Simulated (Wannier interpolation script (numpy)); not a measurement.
# Anomalous Hall conductivity of MnPt₃

MnPt₃, cubic, space group Pm3̄m (No. 221); a = 3.900 Å. The ferromagnetic state has a spin moment of 4.19 μB a primitive cell. Bands with spin–orbit coupling from PBE in the unnamed code were turned into Wannier functions on 4 × 4 × 4 k-points and interpolated to 52 × 52 × 52 for the sum, with Fermi occupations at 300 K. Moments lie along a face diagonal of the cube. The conductivity is counted along the magnetisation, which points against the majority spins.

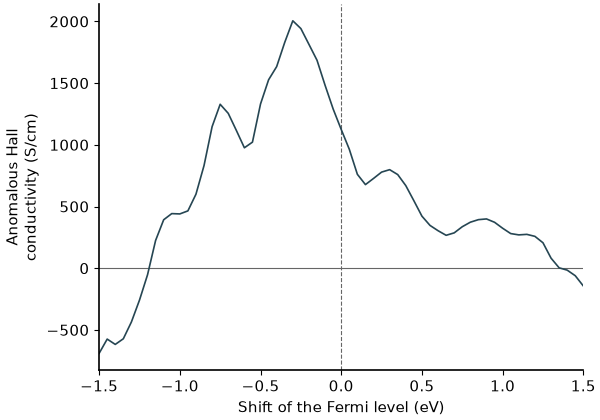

The anomalous Hall conductivity of the neutral crystal, at zero shift, is 1120 S/cm. A shift by up to 0.1 eV either way takes it anywhere between 761 and 1480 S/cm. The sign changes at about −1.20 and +1.35 eV. The curve lies farthest from zero at −0.30 eV, with 2000 S/cm. Quantum ESPRESSO, with its own potentials, gives 1100 S/cm for the same cell. Small kinks in the curve can come from the finite mesh. The bands are held fixed while the Fermi level moves. The sum holds the intrinsic contribution only, without scattering.

Values given without a source come from calculations.

Cost of the run (Wannier interpolation script, sums over meshes up to 52×52×52, PBE, spin-orbit, MnPt3, 4 atoms, k-mesh 4×4×4, cutoff 1040 eV): 7.4 min of wall time on 8 threads of Arm Neoverse N1, shared host. The earlier runs whose files it reads are not counted.
